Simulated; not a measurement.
# Relaxation around a Si vacancy in SiC

A Si vacancy in SiC, a crystal with space group P6₃mc: charge state −2, in a supercell of 107 atoms whose total spin moment was set to 2 μB. The atoms were relaxed with r²SCAN.

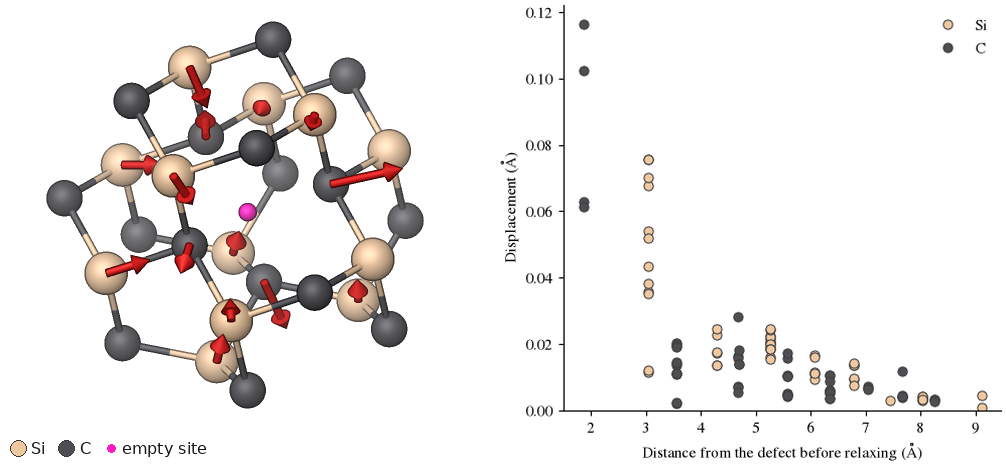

Left: the surroundings of the defect before relaxing, with arrows 13 times as long as the displacements. Right: how far each atom moves.

The nearest neighbours of the empty site are four C. Their distance from it grows from 1.86 to 1.94 Å on average. They don't all do so alike: afterwards they lie between 1.91 and 1.97 Å away. The largest displacement is 0.12 Å; beyond 4.5 Å, half the shortest distance between a defect and its periodic image, no atom moves by more than 0.03 Å.

Cost of the run (relaxation of atoms, r2SCAN, spin-polarised, Si53C54, 107 atoms, charge -2, k-mesh 1×1×1, cutoff 500 eV): 5.9 min of wall time on 4 threads of Arm Neoverse V2, shared host.
